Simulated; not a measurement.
**PbSe (Clausthalite, Fm-3m): lattice thermal conductivity**

How well does the lattice of PbSe (Clausthalite) conduct heat?

Experimental results on record:
- thermal conductivity 2 W/m/K near room temperature (given in “Combining the AFLOW GIBBS and Elastic Libraries to efficiently and robustly screen thermo-mechanical properties of solids”, 2017, arXiv:1611.05714)
- thermal conductivity 2 W/m/K near room temperature (given in “Predicting the lattice thermal conductivity of solids by solving the Boltzmann transport equation: AFLOW - AAPL an automated, accurate and efficient framework”, 2017, arXiv:1611.05481)

Main program and level: unnamed code; DFT LDA, scalar-relativistic, plane waves, PAW, in the first sound run; inputs show where later runs differ.

### Step 1. The structure

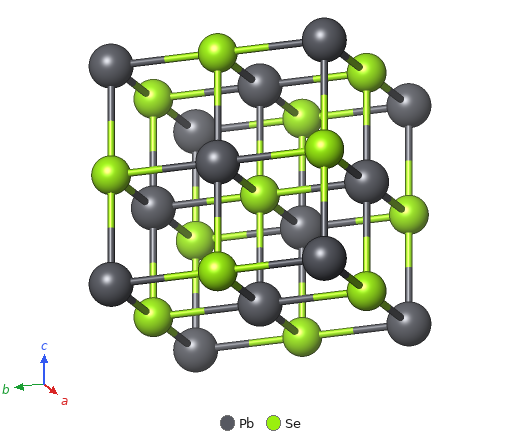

The cell as given, from a free direction (lead dark grey, selenium green). This picture shows the conventional cell, with its axes. Some periodic images of atoms are drawn too.

Structure file:

```cif
data_structure
_symmetry_space_group_name_H-M 'P 1'
_symmetry_Int_Tables_number 1
_cell_length_a 4.3284
_cell_length_b 4.3284
_cell_length_c 4.3284
_cell_angle_alpha 60.000
_cell_angle_beta 60.000
_cell_angle_gamma 60.000
_cell_volume 57.34
loop_
_atom_site_label
_atom_site_type_symbol
_atom_site_fract_x
_atom_site_fract_y
_atom_site_fract_z
_atom_site_occupancy
Pb1 Pb 0.00000 0.00000 0.00000 1
Se2 Se 0.50000 0.50000 0.50000 1
```

### Step 2. A first coarse run

A cheap single point shows whether the cell is a metal or an insulator and how far it is from rest; that sets the k-mesh and the occupations of what follows.

Contents of input.yaml:

```yaml
crystal:
  lattice:
    - [0.0, 3.06065, 3.06065]
    - [3.06065, 0.0, 3.06065]
    - [3.06065, 3.06065, 0.0]
  atoms:
    - { symbol: Pb, position: [0.0, 0.0, 0.0] }
    - { symbol: Se, position: [0.5, 0.5, 0.5] }
kpoints:
  mp_grid: { grid: [6, 6, 6] }
hamiltonian:
  xc: lda
scf:
  occupations: { method: gaussian, width: 0.1 }
output:
  forces: true
  stress: true
  eigenvalues: true
```

The run is started by

```sh
$ dft run input.yaml --threads 4 --pin off --max-ram 16384MiB --backend cpu --events-out ev --progress --plain --runs-dir out
```

Numbers of over 12 decimals in the logs are rounded to 6 here.

The program printed:

```text
Engine: dft, aarch64-unknown-linux-gnu
Pseudopotentials: kind: paw
Pseudopotential: Pb, paw, valence charge 14, recommended cutoff 420 eV (normal), Pb.paw
Pseudopotential: Se, paw, valence charge 16, recommended cutoff 420 eV (normal), Se.paw
Functional definition: SPW92
  exchange = slater_x
  correlation = pw_c
Crystal: 2 atoms, lattice volume = 57.342 Å³
Basis set: ecut = 420 eV, 1139 PW (Γ)
Bands: 19, of which v1, the nominal top of the filled ones, is band 15 counted from 1 (14 counted from 0)
Symmetry: 48 space group operations
Space group: Fm-3m (ITA 225), of the structure as read, at distance tolerance 3.9e-5 Å
k-points: 16 of 216
Non-local potential: Pb, projectors of the file, l = 0: 2, l = 1: 2, l = 2: 2, l = 3: 2
Non-local potential: Se, projectors of the file, l = 0: 2, l = 1: 2, l = 2: 3, l = 3: 1
PAW form: soft (Blöchl's): semilocal exchange-correlation on the pseudo side does not see the compensation charge
PAW frozen core: Pb, regenerated for the run's functional, and the local potential with it (the file was generated under x = pbe(κ = 0.804, μ = 0.219515), c = pbe(β = 0.066725))
PAW frozen core: Se, regenerated for the run's functional, and the local potential with it (the file was generated under x = pbe(κ = 0.804, μ = 0.219515), c = pbe(β = 0.066725))
PAW one-centre angular grid: Pb, 590 points (default); XC on 64 Gauss nodes
PAW one-centre angular grid: Se, 590 points (default); XC on 64 Gauss nodes
Initial density: superposition of atomic densities (neutral atoms: chi_scale 0, normalization atom), corrected by the library's trained network
Initial wavefunctions: pseudopotential atomic-orbital guess
Functional: x = slater, c = lda
SCF iter   1: F=—  HF=-16986.650127 eV  |F-HF|=—  |Δ(HF+E_count)|=         —  Δρ=4.20e-3  dr2=7.98e-3  ethr=1.77e-3  ⟨swp⟩=5.9  Hψ=1449  notcnv=0
preconditioner: auto → none  [insulator: Δε(μ)=0.160 eV  Ē_g=15.182 eV  σ=0.100 eV  W_gap=0.74  n_scr=14 (ndim 8)  ℏωp=21.9 eV  f_vac=0.019  D(μ)=0.22/eV (n_scr^D=0)  ε∞_Penn≈3.1]
SCF iter   2: F=—  HF=-16986.646477 eV  |F-HF|=—  |Δ(HF+E_count)|=   3.65e-3  Δρ=2.06e-3  dr2=1.27e-3  ethr=2.66e-5  ⟨swp⟩=2.2  Hψ=552  notcnv=0
SCF iter   3: F=—  HF=-16986.646201 eV  |F-HF|=—  |Δ(HF+E_count)|=   2.76e-4  Δρ=6.13e-4  dr2=3.57e-4  ethr=4.25e-6  ⟨swp⟩=2.0  Hψ=464  notcnv=0
SCF iter   4: F=—  HF=-16986.646089 eV  |F-HF|=—  |Δ(HF+E_count)|=   1.12e-4  Δρ=1.73e-4  dr2=7.77e-6  ethr=1.19e-6  ⟨swp⟩=2.1  Hψ=525  notcnv=0
SCF iter   5: F=—  HF=-16986.646086 eV  |F-HF|=—  |Δ(HF+E_count)|=   3.18e-6  Δρ=2.53e-5  dr2=4.16e-7  ethr=2.59e-8  ⟨swp⟩=2.0  Hψ=545  notcnv=0
SCF iter   6: F=-16986.646085 eV  HF=-16986.646085 eV  |F-HF|=2.06e-8  |Δ(HF+E_count)|=   3.68e-7  Δρ=7.29e-6  dr2=3.02e-8  ethr=3.33e-10  ⟨swp⟩=5.8  Hψ=1407  notcnv=0
SCF 1 converged in 6 iterations: F = -16986.646085 eV  dr2 = 3.02e-8
  greatest PAW one-centre occupation: 1.000 electrons in one spin orbital (limit 2), on the Se atom at site 1 (counted from 0), in its partial waves of l = 2
SCF converged after 6 iterations
Free energy (F): -16986.646085 eV
Harris-Foulkes:  -16986.646085 eV  (|F-HF|=2.06e-8)
Internal energy: -16986.645200 eV  (E = F + TS)
E sigma→0 (E₀):  -16986.645643 eV
Entropy (-TS):   -0.000885 eV (-0.443 meV/atom)
Fermi energy:    8.750123 eV
--- Per-component energies (eV) ---
  E_band       = -436.715502
  E_kinetic    = 406.902276
  E_local      = -3539.821135  (includes V_loc(G=0)·N_el)
  E_nonlocal   = -235.206165
  E_hartree    = 1641.820821
  E_xc         = -323.271505
  E_vxc        = -232.570979  (∫ρ·V_xc dr)
  E_paw        = -11927.501366  (= ΣΔE_a)
  E_vpaw       = -119.669742  (= ΣTr[D̂ρ^β])
  E_aug_tail   = -0.000515  (compensation charges beyond the density's cutoff)
  E_ewald      = -3011.707258
  E_core_change = 2.139649  (= ΣΔE_core)
  E_smearing   = -0.000885  (= −TS)
  E_closure    = 0.000000  (closes the sum)
  Σ components = -16986.646085   (vs F -16986.646085, Δ=0.00e0)
--- Forces (eV/Å), atoms counted from 1 ---
  atom   1  Pb    -0.00000000     0.00000000     0.00000000
  atom   2  Se     0.00000000    -0.00000000    -0.00000000
  max |Σ_I F_I| component: 2.27e-29 eV/Å
--- Stress (GPa, compression-positive) ---
       -2.187147      -0.000000       0.000000
        0.000000      -2.187147      -0.000000
        0.000000       0.000000      -2.187147
  P = ⅓ Tr σ = -2.1871 GPa (-21.871 kbar)
--- Band table (eV; the first three rows and the last of 16) ---
  k-point 0: bands = [... 11 lower, 2.2381, 6.8179, 6.8179, 6.8179, 13.2790, 13.2790, 13.2790, 15.1858]
  k-point 1: bands = [... 11 lower, 1.6028, 6.8927, 6.8927, 7.2438, 11.7065, 12.2518, 12.2518, 14.9320]
  k-point 2: bands = [... 11 lower, 0.4188, 7.0960, 7.0960, 7.9660, 9.9229, 10.8791, 10.8791, 15.6782]
  k-point 15: bands = [... 11 lower, 0.6983, 4.0345, 4.8956, 7.0421, 11.5419, 12.9951, 14.0789, 15.1407]
```

Run time: 1.1 s. Hardware: 4 threads of Arm Neoverse V1, shared host; peak memory 0.31 GiB.

This step gave:

```
pressure          : -2.187 GPa
volume per atom   : 28.67 Å³
gap on the k-mesh : 0.1853 eV
```

The start is under -2.2 GPa at this level and looks like an insulator or semiconductor on this mesh.

### Step 3. Relaxation

Phonons are second derivatives about a minimum, so cell and atoms are relaxed first, inside the symmetry of the start.

input.yaml, the sections that differ from step 2:

```yaml
kpoints:
  mp_grid: { grid: [10, 10, 10] }
scf:
  occupations: { method: gaussian, width: 0.01 }
output:
  forces: true
  stress: true
  eigenvalues: true
  write_density: true
  write_potential: true
  elf: true
  volumetric_format: npy
relax:
  adjacent_minimum: "off"
  f_tol: 0.005
  max_steps: 80
  cell: { stress_tol: 0.05 }
# crystal, hamiltonian: as in step 2
```

The program printed:

```text
[...]
Crystal: 2 atoms, lattice volume = 57.342 Å³
Basis set: ecut = 420 eV, 1139 PW (Γ)
Bands: 19, of which v1, the nominal top of the filled ones, is band 15 counted from 1 (14 counted from 0)
Symmetry: 48 space group operations
[...]
k-points: 47 of 1000
[...]
SCF iter   1: F=—  HF=-16986.644855 eV  |F-HF|=—  |Δ(HF+E_count)|=         —  Δρ=4.17e-3  dr2=7.03e-3  ethr=1.77e-3  ⟨swp⟩=6.4  Hψ=4300  notcnv=0
[...]
SCF iter   6: F=-16986.641430 eV  HF=-16986.641430 eV  |F-HF|=5.95e-8  |Δ(HF+E_count)|=   4.97e-7  Δρ=9.67e-6  dr2=6.27e-8  ethr=3.33e-10  ⟨swp⟩=9.2  Hψ=6740  notcnv=0
SCF 1 converged in 6 iterations: F = -16986.641430 eV  dr2 = 6.27e-8
  Residual-converged pass: ⟨swp⟩=1.0  Hψ=1081  notcnv=0  max |occ|·‖R‖ = 7.0e-9 eV (tolerance 1.0e-8 eV)  dr2=6.27e-8  dr2_onsite=2.84e-8  max |Δocc| = 4.8e-47
[...]
relax step   1: F+E_penalty+E_count = -16986.64143031 eV  Δ(F+E_penalty+E_count) = +0.000e0 eV  max|allowed force component| = 1.035e-30 eV/Å  Δτ_max = 0.0000 Å  P = -2.097 GPa  Ω = 57.342 Å³  (6 SCF iters, dr2 threshold 1.00e-7 eV, accepted)
Crystal: 2 atoms, lattice volume = 54.004 Å³
Basis set: ecut = 420 eV, 1067 PW (Γ)
[...]
iter 1 solved again at ethr=4.70e-6 eV; its pass at ethr=3.10e-3 eV (dr2=1.41e-3 eV) is discarded
[...]
SCF iter   6: F=-16986.652605 eV  HF=-16986.652605 eV  |F-HF|=2.47e-10  |Δ(HF+E_count)|=   4.47e-9  Δρ=5.63e-7  dr2=1.65e-10  ethr=1.02e-11  ⟨swp⟩=5.1  Hψ=4919  notcnv=0
SCF 2 converged in 6 iterations: F = -16986.652605 eV  dr2 = 1.65e-10
relax step   2: F+E_penalty+E_count = -16986.65260466 eV  Δ(F+E_penalty+E_count) = -1.117e-2 eV  max|allowed force component| = 3.418e-30 eV/Å  Δτ_max = 0.0000 Å  P = +1.192 GPa  Ω = 54.004 Å³  energy of the carried Pulay correction = +4.991e-4 eV  (6 SCF iters, dr2 threshold 2.00e-7 eV, accepted)
Crystal: 2 atoms, lattice volume = 55.167 Å³
[...]
SCF iter   4: F=-16986.656667 eV  HF=-16986.656667 eV  |F-HF|=1.18e-8  |Δ(HF+E_count)|=   9.45e-7  Δρ=1.74e-5  dr2=5.98e-8  ethr=6.67e-10  ⟨swp⟩=7.7  Hψ=6383  notcnv=0
SCF 3 converged in 4 iterations: F = -16986.656667 eV  dr2 = 5.98e-8
relax step   3: F+E_penalty+E_count = -16986.65666672 eV  Δ(F+E_penalty+E_count) = -4.062e-3 eV  max|allowed force component| = 6.837e-30 eV/Å  Δτ_max = 0.0000 Å  P = -0.027 GPa  Ω = 55.167 Å³  energy of the carried Pulay correction = +3.194e-4 eV  (4 SCF iters, dr2 threshold 2.00e-7 eV, accepted)
[...]
SCF iter   5: F=-16986.656364 eV  HF=-16986.656364 eV  |F-HF|=0.00e0  |Δ(HF+E_count)|=  7.28e-12  Δρ=2.92e-8  dr2=3.11e-13  ethr=1.00e-12  ⟨swp⟩=5.3  Hψ=3803  notcnv=0
SCF 4 converged in 5 iterations: F = -16986.656364 eV  dr2 = 3.11e-13
relax step   4: F+E_penalty+E_count = -16986.65636356 eV  Δ(F+E_penalty+E_count) = +3.032e-4 eV  max|allowed force component| = 1.499e-29 eV/Å  Δτ_max = 0.0000 Å  P = -0.029 GPa  Ω = 55.167 Å³  stress off target by 2.90e-2 GPa  SCF on the basis re-selected at this cell (its energy is not comparable with the rows above)  (5 SCF iters)
basis re-selected at this cell: Δ(F+E_penalty+E_count) = +3.032e-4 eV, ΔP = -0.002 GPa vs the last step (what re-selecting the basis moved, of the pressure what is left beyond the Pulay correction that the steps carried, after the strain that the cell walked since its last selection, with what the two solves' SCF thresholds leave and, on support functions, any second-order correction that the steps lacked; it is no m [...]
SCF converged after 5 iterations
Free energy (F): -16986.656364 eV
[...]
Internal energy: -16986.656363 eV  (E = F + TS)
E sigma→0 (E₀):  -16986.656364 eV
Entropy (-TS):   -0.000000 eV (-0.000 meV/atom)
Fermi energy:    9.365024 eV
[...]
--- Stress (GPa, compression-positive) ---
       -0.028983      -0.000000      -0.000000
       -0.000000      -0.028983      -0.000000
       -0.000000      -0.000000      -0.028983
  P = ⅓ Tr σ = -0.0290 GPa (-0.290 kbar)
--- Band table (eV; the first three rows and the last of 47) ---
  k-point 0: bands = [... 11 lower, 2.9446, 7.2877, 7.2877, 7.2877, 14.0079, 14.0079, 14.0079, 15.7487]
  k-point 1: bands = [... 11 lower, 2.6550, 7.3166, 7.3166, 7.4937, 13.2130, 13.5183, 13.5183, 15.5700]
  k-point 2: bands = [... 11 lower, 1.9617, 7.4027, 7.4027, 7.9463, 11.9499, 12.5895, 12.5895, 15.5433]
  k-point 46: bands = [... 11 lower, 1.1121, 4.5216, 5.0755, 8.0656, 11.5645, 13.8270, 14.5916, 16.3104]
--- Relaxed structure (3 steps of the walk, 3 accepted, 1 SCFs on fresh bases) ---
  F+E_penalty+E_count = -16986.65636356 eV   max|allowed force component| = 1.499e-29 eV/Å   (the final SCF, on the basis selected at the relaxed cell)
  cell:  # Å, volume = 55.1674 Å³
    - [0, 3.021465, 3.021465]
    - [3.021465, 0, 3.021465]
    - [3.021465, 3.021465, 0]
  atoms:
    - { symbol: Pb, position: [0, 0, 0] }
    - { symbol: Se, position: [0.500000, 0.500000, 0.500000] }
```

Wall time 3.7 s (4 threads); peak memory 0.39 GiB; 13 s of CPU time.

Relaxation path:

| step | energy less that of the first step (eV) | largest force component (eV/Å) | pressure (GPa) | volume (Å³) |
| --- | --- | --- | --- | --- |
| 1 | 0.0000 | 0.0000 | -2.10 | 57.34 |
| 2 | -0.0112 | 0.0000 | 1.19 | 54.00 |
| 3 | -0.0152 | 0.0000 | -0.03 | 55.17 |
| 4* | -0.0149 | 0.0000 | -0.03 | 55.17 |

Relaxation steps marked * repeat the geometry before them on a plane-wave basis chosen anew for their cell, so energy and pressure can jump there.

Forces are held to the 48 operations that the run works with; a distortion that breaks them can't arise in this run.

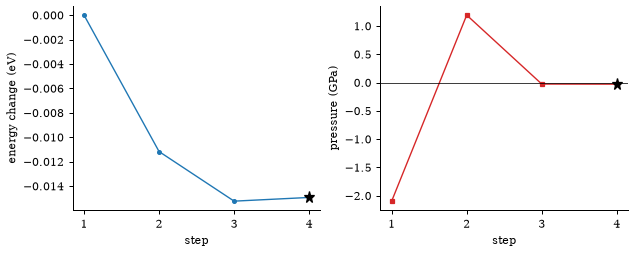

Energy and pressure along the relaxation. Stars mark steps on a basis chosen anew.

| conventional cell, symmetrised | before | after | change |
| --- | --- | --- | --- |
| a (Å) | 6.121 | 6.043 | -1.3 % |
| b (Å) | 6.121 | 6.043 | -1.3 % |
| c (Å) | 6.121 | 6.043 | -1.3 % |
| volume (Å³/atom) | 28.67 | 27.58 | -3.8 % |

The relaxed structure:

```
Pb Se
1.0
     0.00000    3.02147    3.02147
     3.02147    0.00000    3.02147
     3.02147    3.02147    0.00000
Pb Se
1 1
Direct
  0.00000 0.00000 0.00000
  0.50000 0.50000 0.50000
```

This step gave:

```
pressure          : -0.02898 GPa
volume per atom   : 27.58 Å³
gap on the k-mesh : 0.05094 eV
```

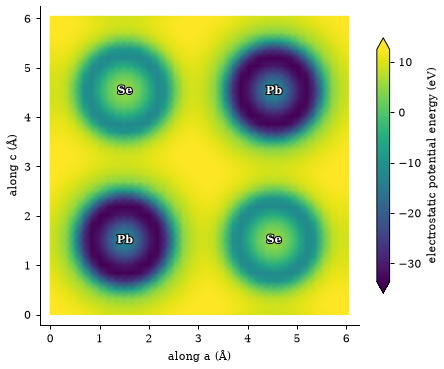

Electrostatic potential energy in the ac plane of the conventional cell at fractional y = 0.000, with atoms of Pb and Se within 0.2 Å of it. With pseudopotentials it is smooth inside the atoms' cores, unlike the true potential. The map starts off the cell's origin, so that atoms lie inside it.

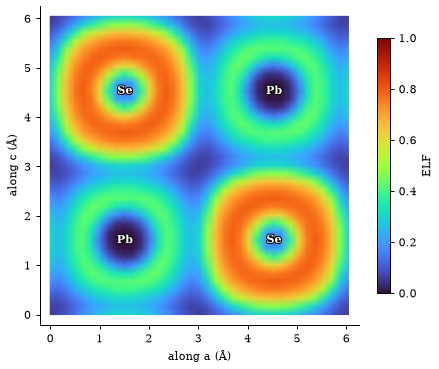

ELF in the ac plane of the conventional cell at fractional y = 0.000, with atoms of Pb and Se within 0.2 Å of it. It is the smooth field of the valence electrons, not physical close to the nuclei. The map starts off the cell's origin, so that atoms lie inside it.

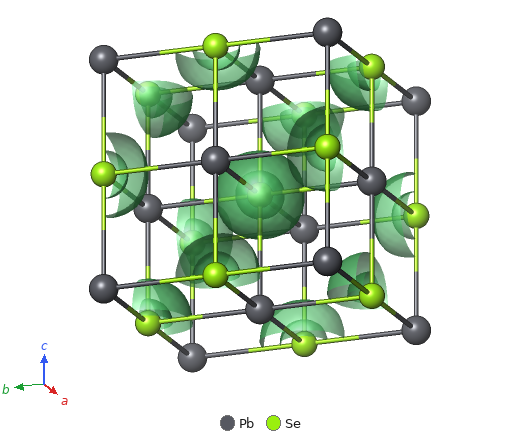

Surface of ELF = 0.72.

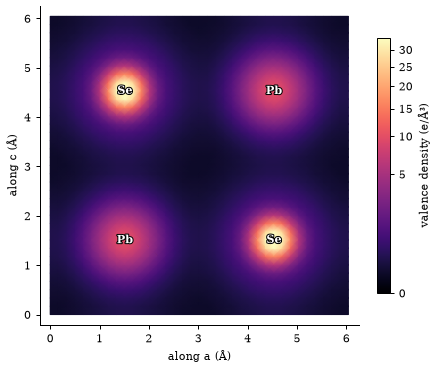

Valence density in the ac plane of the conventional cell at fractional y = 0.000, with atoms of Pb and Se within 0.2 Å of it. It is the smooth field of the valence electrons, not physical close to the nuclei. The map starts off the cell's origin, so that atoms lie inside it. The colour scale is stretched toward low values.

The relaxation ends with a pressure of -0.03 GPa.

### Step 4. Relaxing to small residual forces and stress

The relaxation is repeated with tighter thresholds on force and stress, since phonons are sensitive to what is left; a change of mesh or smearing in the input moves the cell too.

input.yaml, the sections that differ from step 3:

```yaml
crystal:
  lattice:
    - [0.0, 3.0214651381, 3.0214651381]
    - [3.0214651381, 0.0, 3.0214651381]
    - [3.0214651381, 3.0214651381, 0.0]
  atoms:
    - { symbol: Pb, position: [0.0, 0.0, 0.0] }
    - { symbol: Se, position: [0.5, 0.5, 0.5] }
output:
  forces: true
  stress: true
  eigenvalues: true
relax:
  adjacent_minimum: "off"
  f_tol: 0.001
  max_steps: 60
  cell: { stress_tol: 0.01 }
# kpoints, hamiltonian, scf: as in step 3
```

The program printed:

```text
[...]
Crystal: 2 atoms, lattice volume = 55.167 Å³
Basis set: ecut = 420 eV, 1067 PW (Γ)
Bands: 19, of which v1, the nominal top of the filled ones, is band 15 counted from 1 (14 counted from 0)
Symmetry: 48 space group operations
[...]
k-points: 47 of 1000
[...]
k-point 46: bands = [... 11 lower, 1.1186, 4.5260, 5.0802, 8.0727, 11.5728, 13.8349, 14.6008, 16.3202]
--- Relaxed structure (3 steps of the walk, 3 accepted, 1 SCFs on fresh bases) ---
[...]
cell:  # Å, volume = 55.1402 Å³
    - [0, 3.020967, 3.020967]
    - [3.020967, 0, 3.020967]
    - [3.020967, 3.020967, 0]
  atoms:
    - { symbol: Pb, position: [0, 0, 0] }
    - { symbol: Se, position: [0.5, 0.5, 0.5] }
[key lines of the parts left out:]
SCF converged after 5 iterations
Free energy (F): -16986.656360 eV
Fermi energy:    9.373031 eV
P = ⅓ Tr σ = -0.0002 GPa (-0.002 kbar)
```

It took 3.8 s on 4 threads; peak memory 0.39 GiB; 12 s of CPU time.

Little changed from the start: no atom moved by 0.005 Å and no cell edge by 0.1 %.

Numbers from this step:

* pressure: -1.56e-4 GPa
* volume per atom: 27.57 Å³
* gap on the k-mesh: 0.04917 eV

The residual pressure is -1.6e-4 GPa, small enough for phonons.

(Continued in part 2 of 2.)

[Logs are printed without paths, hosts, clocks, repeated set-up lines and the standing remarks that a program may print on its own settings, such as how far it seeks lower states.]

[Hosts, paths, dates, database ids (printed as entryN), source tags and the programs' standing remarks are cut or masked in the printed files.]

[A step with changed settings may run another functional than the one named; its input shows which.]
